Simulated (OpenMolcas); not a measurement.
## Energy and gradient calculation, with input and output: BH$_{2}$O (charge −1)

BH$_{2}$O, charge −1, computed with MN15-L/ANO-R0, RKS, DKH3, C-PCM solvent chloroform (OpenMolcas 26.06).

The geometry is that of the parent species in another charge or spin state. The geometry comes from this level: PBE0-D4/def2-TZVP.

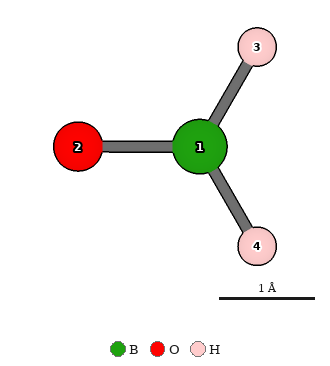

Fig. 1: The structure (ball-and-stick view, seen on its broad side; atoms are numbered from 1 in the order of the input).

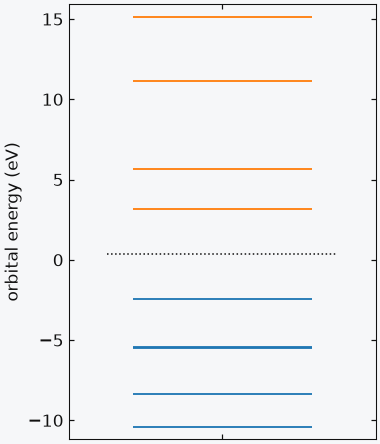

Fig. 2: Orbital energies near the frontier; the dotted line parts filled from empty levels, and levels within 0.02 eV of each other stand side by side. Highest filled −2.42 eV, lowest empty 3.18 eV, 5.60 eV apart.

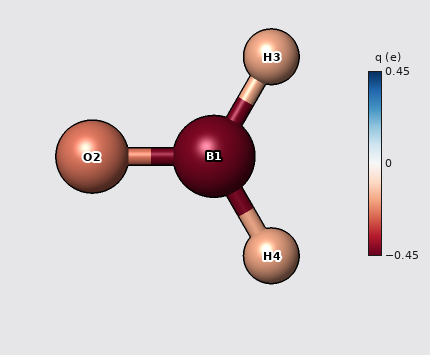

Fig. 3: Mulliken charges, as the colour of each atom (ball-and-stick view, seen on its broad side; atoms are numbered from 1 in the order of the input). By element: B −0.43, O −0.24 and H −0.17 e.

The input and output of the run follow.

Input:
```
* BH2O Kohn-Sham DFT

&GATEWAY
 Coord = geom.xyz
 Basis = ANO-R0
 Group = NoSym
 RICD
 RF-Input
 PCM-Model
 Solvent=chloroform
 Conductor
 End of RF-Input

&SEWARD
 Relativistic = R03O02
 Expert

&SCF
 Charge = -1
 KSDFT = 2
 1.0 MGGA_X_MN15_L
 1.0 MGGA_C_MN15_L
 PrOrbitals = 0

&ALASKA
```

File geom.xyz:
```
4

B     -0.001100    -0.010300    -0.015100
O      1.025300    -0.340800     0.676900
H     -1.052600    -0.587700     0.151600
H      0.083900     0.878500    -0.833600
```

Launch command:
```bash
export MOLCAS_MEM=1860
pymolcas mol.inp > mol.log
```

Log:
```
--- Start Module: gateway ---

                                              &GATEWAY

                       available to each process: 1.9 GB of memory, 1 thread

++    Symmetry information:
      ---------------------

                    Character Table for C1

                             E
                    a        1  x, y, xy, Rz, z, xz, Ry, yz, Rx, I
--

++    Basis set information:
      ----------------------

      Basis set label: B.ANO-R...2S1P.

      Electronic valence basis set:
      ------------------
      Associated Effective Charge   5.000000 au
      Associated Actual Charge      5.000000 au
      Nuclear Model: Finite nucleus - Gaussian distribution
        Gaussian exponent, Xi/bohr**(-2):  7.11787E+08

      Shell  nPrim  nBasis  Cartesian Spherical Contaminant
         s      12       2        X
         p       7       1        X

      Basis set label: O.ANO-R...2S1P.

      Electronic valence basis set:
      ------------------
      Associated Effective Charge   8.000000 au
      Associated Actual Charge      8.000000 au
      Nuclear Model: Finite nucleus - Gaussian distribution
        Gaussian exponent, Xi/bohr**(-2):  5.86314E+08

      Shell  nPrim  nBasis  Cartesian Spherical Contaminant
         s      13       2        X
         p       8       1        X

      Basis set label: H.ANO-R...1S.

      Electronic valence basis set:
      ------------------
      Associated Effective Charge   1.000000 au
      Associated Actual Charge      1.000000 au
      Nuclear Model: Finite nucleus - Gaussian distribution
        Gaussian exponent, Xi/bohr**(-2):  2.12482E+09

      Shell  nPrim  nBasis  Cartesian Spherical Contaminant
         s       7       1        X
--

++    Molecular structure info:
      -------------------------

                    ************************************************
                    **** Cartesian Coordinates / bohr, angstrom ****
                    ************************************************

     Center  Label                x              y              z                     x              y              z
        1      B1              -0.002079      -0.019464      -0.028535             -0.001100      -0.010300      -0.015100
        2      O2               1.937536      -0.644019       1.279156              1.025300      -0.340800       0.676900
        3      H3              -1.989126      -1.110592       0.286482             -1.052600      -0.587700       0.151600
        4      H4               0.158548       1.660124      -1.575276              0.083900       0.878500      -0.833600

                    ***************************************
                    *    InterNuclear Distances / bohr    *
                    ***************************************

               1 B1            2 O2            3 H3            4 H4
    1 B1       0.000000
    2 O2       2.421204        0.000000
    3 H3       2.288701        4.076980        0.000000
    4 H4       2.288936        4.076966        3.969322        0.000000

                    *******************************************
                    *    InterNuclear Distances / angstrom    *
                    *******************************************

               1 B1            2 O2            3 H3            4 H4
    1 B1       0.000000
    2 O2       1.281246        0.000000
    3 H3       1.211128        2.157445        0.000000
    4 H4       1.211253        2.157438        2.100475        0.000000

                    **************************************
                    *    Valence Bond Angles / degree    *
                    **************************************
                          Atom centers                 Phi
                      2 O2       1 B1       3 H3       119.88
                      2 O2       1 B1       4 H4       119.87
                      3 H3       1 B1       4 H4       120.25
--

            Nuclear Potential Energy             25.06618591 au

--- Stop Module: gateway /rc=_RC_ALL_IS_WELL_ ---

--- Start Module: seward ---

                                              &SEWARD

                       available to each process: 1.9 GB of memory, 1 thread

 ###############################################################################
 ###    WARNING:  EXPERT option is ON!                                       ###
 ###############################################################################
               SEWARD will generate:
                  Multipole Moment integrals up to order  2
                  Kinetic Energy integrals
                  Nuclear Attraction integrals (finite nuclei - Gaussian type)
                  One-Electron Hamiltonian integrals
                  Velocity integrals
                  Relativistic Douglas-Kroll-Hess integrals:
                    - Parametrization         : OPT
                    - DKH order of Hamiltonian: 3
                    - DKH order of Properties : 2
                         - multipole moment operators
                         - electric potential operators
                         - contact operators
                  Reaction Field integrals (PCM)
                  Orbital angular momentum around (  1.0036  -0.3433   0.6495 )
                  Velocity quadrupole around (  1.0036  -0.3433   0.6495 )
                  Atomic mean-field integrals
                  RI decomposed two-electron repulsion integrals stored Cholesky style
                   - acCD auxiliary basis
                   - CD Threshold:   1.00E-04

                   Integrals are discarded if absolute value <: 1.00E-14
                   Integral cutoff threshold is set to       <: 1.00E-16

            Nuclear Potential Energy             25.06618591 au

      Basis set specifications :
      Symmetry species         a
      Basis functions           12

--- Stop Module: seward /rc=_RC_ALL_IS_WELL_ ---

--- Start Module: scf ---

                                                &SCF

                       available to each process: 1.9 GB of memory, 1 thread

++    Input section:
      --------------

      Header of the integral files:

      Cartesian coordinates in angstrom:
      -----------------------------------------------------
      No.  Label        X            Y            Z
      -----------------------------------------------------
       1   B1        -0.00110000  -0.01030000  -0.01510000
       2   O2         1.02530000  -0.34080000   0.67690000
       3   H3        -1.05260000  -0.58770000   0.15160000
       4   H4         0.08390000   0.87850000  -0.83360000
      -----------------------------------------------------
      Nuclear repulsion energy =   25.06618591
--

++    Orbital specifications:
      -----------------------

      Symmetry species               1
                                     a
      Frozen orbitals                0
      Aufbau                         8
      Start temperature = 0.500
      End temperature   = 0.010
      Temperature Factor= 0.460
      Deleted orbitals               0
      Total number of orbitals      12
      Number of basis functions     12
--

      Molecular charge                          -1.000

      Polarizable Continuum Model (PCM) activated
      Solvent: chloroform
      Version: Conductor
      Average area for surface element on the cavity boundary: 0.4000 angstrom^2
      Minimum radius for added spheres: 0.2000 angstrom
      Calculation type: equilibrium

      Numerical integration parameters
      --------------------------------
      Radial quadrature type:                         MHL
      Size of radial grid:                            75
      Lebedev angular grid:                           29
      Angular grid pruned with the crowding factor:  3.00E+00
                                 and fading factor:  6.00E+00
      Screening threshold for integral computation:   1.00E-11
      Radial quadrature accuracy:                     1.00E-25
      Maximum batch size:                             128
      AO values are stored on disk
      The same grid will be used for all iterations.

      DFT functional specifications
      -----------------------------
      Using Libxc version: 6.2.2
      Please cite the following reference:
      S. Lehtola, C. Steigemann, M. J.T. Oliveira, and M. A.L. Marques.,  SoftwareX 7, 1–5 (2018) doi:10.1016/j.softx.2017.11.002

      * Minnesota MN15-L exchange functional
      * Minnesota MN15-L correlation functional

++    Optimization specifications:
      ----------------------------

      SCF Algorithm: LK-RI/DF
      LK screening threshold:                     4.50E-02
      Local-Exchange (LK) algorithm.
       - the density matrix is decomposed
      D(i)-D(i-1) density differences are used
      Number of density matrices in core                 5
      Maximum number of NDDO SCF iterations            400
      Maximum number of HF SCF iterations              400
      Threshold for SCF energy change             1.00E-09
      Threshold for density matrix                1.00E-04
      Threshold for Fock matrix                   1.50E-04
      Threshold for linear dependence             1.00E-09
      Threshold at which DIIS is turned on        1.50E-01
      Maximum depth in the DIIS procedure                5
      Maximum depth in the BFGS Hessian update          30
      Threshold at which QNR/C2DIIS is turned on  7.50E-02
      Threshold for Norm(delta) (QNR/C2DIIS)      1.00E-03
      All orbitals punched on: SCFORB
--

      Input vectors read from INPORB
      Orbital file label: *Guess orbitals

++ Convergence information
                                   [...]      iterations: Energy and convergence statistics

Iter     Tot. [...]      One-elec.       Two-elec.     Energy      Max Dij or  Max Fij      DNorm      TNorm      AccCon     Time
         Energy          Energy          Energy        Change      Delta Norm                                                in Sec.
   1   -99.109294184  -155.341816328    53.708224759   0.00E+00    8.41E-02*   1.51E-01*    8.89E+00   2.47E+01   None         0.
   2  -100.112327273  -156.932733984    54.296109326  -1.00E+00*   2.22E-01*   9.18E-02*    4.33E+00   2.49E+01   EDIIS        0.
   3  -100.681175281  -155.199222476    51.993749811  -5.69E-01*   3.59E-01*   1.26E-01*    2.69E+00   2.43E+01   EDIIS        0.
   4  -100.806801226  -160.421836778    57.090738168  -1.26E-01*   6.35E-01*   1.79E-01*    2.82E+00   2.56E+01   EDIIS        0.
   5  -100.774303591  -153.634307396    50.335706420   3.25E-02*   4.54E-02*   8.30E-02*    3.30E+00   2.39E+01   EDIIS        0.
   6  -101.103307227  -157.402292532    53.774687920  -3.29E-01*   8.16E-02*   1.29E-02*    7.07E-01   2.48E+01   EDIIS        0.
   7  -101.101321912  -156.996891130    53.371271834   1.99E-03*   2.06E-02*   6.63E-03*    2.12E-01   2.47E+01   EDIIS        0.

       Fermi aufbau procedure completed!
      nOcc=    8

   8  -101.103757949  -157.236011893    53.607956559  -2.44E-03*   1.93E-03*   2.08E-03*    5.56E-02   2.48E+01   c2DIIS       0.
   9  -101.103903023  -157.299370081    53.671169673  -1.45E-04*   4.41E-04    1.90E-04*    9.61E-03   2.48E+01   QNRc2DIIS    0.
  10  -101.103903157  -157.301530733    53.673330191  -1.34E-07*   1.86E-04    7.79E-05     2.69E-03   2.48E+01   QNRc2DIIS    0.
  11  -101.103903165  -157.302807387    53.674606837  -8.21E-09*   1.06E-04    8.53E-05     8.48E-04   2.48E+01   QNRc2DIIS    0.
  12  -101.103903191  -157.301527250    53.673326674  -2.59E-08*   2.50E-07    8.61E-08     7.07E-04   2.48E+01   QNRc2DIIS    0.
  13  -101.103903191  -157.301528035    53.673327459  -5.68E-14    1.22E-08    4.15E-09     1.38E-06   2.48E+01   QNRc2DIIS    0.

       Convergence after  13 Iterations
--

 *****************************************************************************************************************************
 *                                             SCF/KS-DFT Program, Final results                                             *
 *                                                       Final Results                                                       *
 *****************************************************************************************************************************

::    Total KS-DFT energy                            -101.1039031912
      One-electron energy                            -157.3015280353
      Two-electron energy                              53.6733274594
      Nuclear repulsion energy                          2.5242973846
      Kinetic energy (interpolated)                   102.1801624647
      Virial theorem                                    0.9894670428
      Total spin, S(S+1)                                0.0000000000
      Total spin, S                                     0.0000000000
      Max non-diagonal density matrix element           0.0000000173
      Max non-diagonal Fock matrix element              0.0000000005

      No orbitals printed

++    Molecular charges:
      ------------------

      Mulliken charges per centre
      ---------------------------

                B1      O2      H3      H4
      Total    5.4253  8.2390  1.1655  1.1702

      N-E     -0.4253 -0.2390 -0.1655 -0.1702

      Total electronic charge=   16.000000

      Total            charge=   -1.000000
--

++    Static properties:
      ------------------

      LoProp Charges per center

                   B1       O2       H3       H4
      Nuclear      5.0000   8.0000   1.0000   1.0000
      Electronic  -5.5974  -8.1315  -1.1339  -1.1371

      Total       -0.5974  -0.1315  -0.1339  -0.1371
--

++    Natural Bond Order analysis
      ---------------------------
      Based on LoProp computed density
      -------------------------------------------------------------------------------------
      Atom A       Atom B       Bond Order
      -------------------------------------------------------------------------------------
      NBO located      0.987 non-bonded electrons on atom B1
      NBO located      0.997 non-bonded electrons on atom O2
      The remaining    6.686 electrons are to be considered as diffuse
--

++    Molecular properties:
      ---------------------

      Charge (e):
                      =   -1.0000
      Dipole Moment (debye):
      Origin of the operator (angstrom)=    0.5311   -0.1816    0.3437
                   X=  3.1336E+00               Y= -1.0271E+00               Z=  2.1306E+00           Total=  3.9261E+00
      Center of Charge (angstrom)
                     X=   -0.12134965               Y=    0.03219638               Z=   -0.09990902
      Quadrupole Moment (debye*angstrom):
      Origin of the operator (angstrom)=    0.5311   -0.1816    0.3437
                  XX= -2.4342E+01              XY= -4.1674E-01              XZ= -1.7077E+00              YY= -2.1423E+01
                  YZ=  2.5467E+00              ZZ= -2.1658E+01
      In traceless form (debye*angstrom)
                  XX= -2.8017E+00              XY= -6.2511E-01              XZ= -2.5616E+00              YY=  1.5770E+00
                  YZ=  3.8200E+00              ZZ=  1.2246E+00
--

--- Stop Module: scf /rc=_RC_ALL_IS_WELL_ ---
--- Module scf spent 2 seconds ---

--- Start Module: alaska ---

                                              &ALASKA

                       available to each process: 1.9 GB of memory, 1 thread

                     Threshold for contributions to the gradient: 1.000E-07

                    ********************************************
                    * Symmetry Adapted Cartesian Displacements *
                    ********************************************

           Irreducible representation : a
           Basis function(s) of irrep: x, y, xy, Rz, z, xz, Ry, yz, Rx, I

 Basis Label        Type   Center Phase
   1   B1           x         1     1
   2   B1           y         1     1
   3   B1           z         1     1
   4   O2           x         2     1
   5   O2           y         2     1
   6   O2           z         2     1
   7   H3           x         3     1
   8   H3           y         3     1
   9   H3           z         3     1
  10   H4           x         4     1
  11   H4           y         4     1
  12   H4           z         4     1

                     No automatic utilization of translational and rotational invariance of the energy is employed.

 DFT contribution computed for a moving grid.

 RI-ERI gradients!

 **************************************************
 *              Molecular gradients               *
 **************************************************

  Irreducible representation: a
 ------------------------------------------------------------------------------------------
                              X                       Y                       Z
 ------------------------------------------------------------------------------------------
  B1               -8.91179622411533E-02    2.83885987003023E-02   -5.90364301395674E-02
  O2               -3.25427946869805E-02    1.03595995729773E-02   -2.18435633691243E-02
  H3                1.03951954129352E-01    3.38018179751452E-02    4.40789138730878E-03
  H4                1.77088027987804E-02   -7.25500162484273E-02    7.64721021213853E-02
 ------------------------------------------------------------------------------------------

--- Stop Module: alaska /rc=_RC_ALL_IS_WELL_ ---

.##################.
.# Happy landing! #.
.##################.

    Timing: Wall=3.93 User=3.34 System=0.58
```

Key numbers:

```json
{"quantity": "outcome", "value": "converged"}
{"quantity": "total energy", "value": "−101.103903 hartree"}
{"quantity": "basis functions", "value": "12"}
{"quantity": "largest force", "value": "5.687 eV/Å"}
{"quantity": "HOMO", "value": "−2.42 eV"}
{"quantity": "LUMO", "value": "3.18 eV"}
{"quantity": "hardware", "value": "1 thread of Arm Neoverse V1, 24 GiB of memory available, shared host"}
{"quantity": "wall time", "value": "4.2 s"}
{"quantity": "peak memory", "value": "0.19 GiB"}
```
